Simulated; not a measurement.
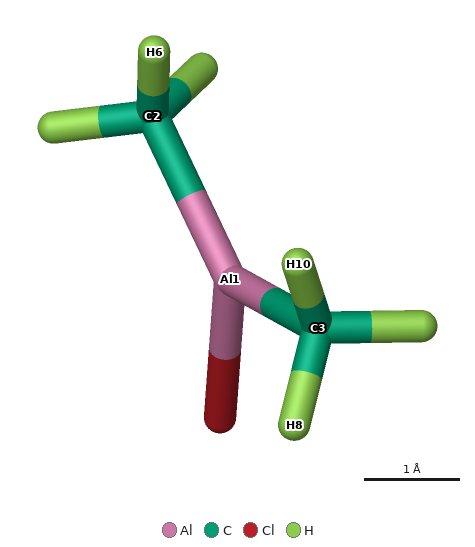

Figure 1. The structure (stick view, seen at a tilt; atoms are numbered from 1 in the order of the input). Sticks mark near contacts. Bond lengths as drawn: Al–C 1.94 Å, Al–Cl 2.11 Å and C–H 1.09 to 1.10 Å.

**C₂H₆AlCl: single-point calculation**

System: C₂H₆AlCl.
Method: RKS PBE-D4/def2-TZVPP.

The geometry comes from this level: PBE0-D4/def2-TZVP.

**The input**
```yaml
crystal:
  periodic: [false, false, false]
  atoms:
    - {symbol: Al, position_ang: [-1.646618, 1.514388, 0.607668]}
    - {symbol: C, position_ang: [-0.469453, 2.737263, 1.551284]}
    - {symbol: C, position_ang: [-2.152187, 1.593634, -1.265817]}
    - {symbol: Cl, position_ang: [-2.491091, -0.049533, 1.752584]}
    - {symbol: H, position_ang: [0.324114, 2.191807, 2.070573]}
    - {symbol: H, position_ang: [-0.003718, 3.469591, 0.887578]}
    - {symbol: H, position_ang: [-1.023827, 3.284368, 2.320585]}
    - {symbol: H, position_ang: [-2.166530, 0.598152, -1.717271]}
    - {symbol: H, position_ang: [-3.165509, 1.997561, -1.365891]}
    - {symbol: H, position_ang: [-1.485572, 2.231341, -1.851649]}
basis:
  gaussian: {orbitals: def2-TZVPP}
hamiltonian: {xc: pbe, dispersion: d4}
```

Machine: 4 CPU threads, shared host.

Command:
```bash
dft run in.yaml --threads 4 --pin off --events-out ev --progress --plain --max-ram 66560MiB --backend cpu
```

**What the program printed**
```
Functional definition: PBE
  name "PBE"
  cite "Perdew, Burke & Ernzerhof, Phys. Rev. Lett. 77, 3865 (1996) doi:10.1103/PhysRevLett.77.3865"
  parent pbe
  parameter kappa = 0.804
  parameter beta = 0.06672455060314922
  exchange = pbe_x(kappa = kappa, mu = beta*pi^2/3)
  correlation = pbe_c(beta = beta)
1277 factors; their error is unknown
mean field evaluation 1: about -21264.8389 eV, gradient 9.0e1 eV
mean field evaluation 2: about -21239.4976 eV, gradient 1.2e2 eV
mean field evaluation 4: about -21283.1332 eV, gradient 1.1e1 eV
mean field evaluation 8: about -21283.3958 eV, gradient 1.3e-1 eV
mean field evaluation 16: about -21283.3708 eV, gradient 1.2e-4 eV
mean field -21283.37080807 eV, -782.1494508096 hartree, gradient 3.0e-5 eV, S^2 0.000000; 0 other end points of the search recorded, 0 dependent functions left out
reference -21283.37085362 eV, -782.1494524837 hartree; 24, 24 occupied and 206, 206 virtual orbitals, 1277 factors
Total energy: -21283.54912211 eV, -782.1560037298 hartree
```

**Summary**

| quantity | value |
| --- | --- |
| outcome | converged |
| total energy | −21283.5491 eV |
| mean-field energy | −21283.3709 eV |
| dispersion energy | −0.1783 eV |
| SCF solution under orbital rotations | stable |
| wall time | 3.2 s (CPU time 4.2 s) |
| peak memory | 1.6 GiB |

Hardware used: 4 threads of AMD EPYC 7R13. The machine was shared, and the program was a development build.
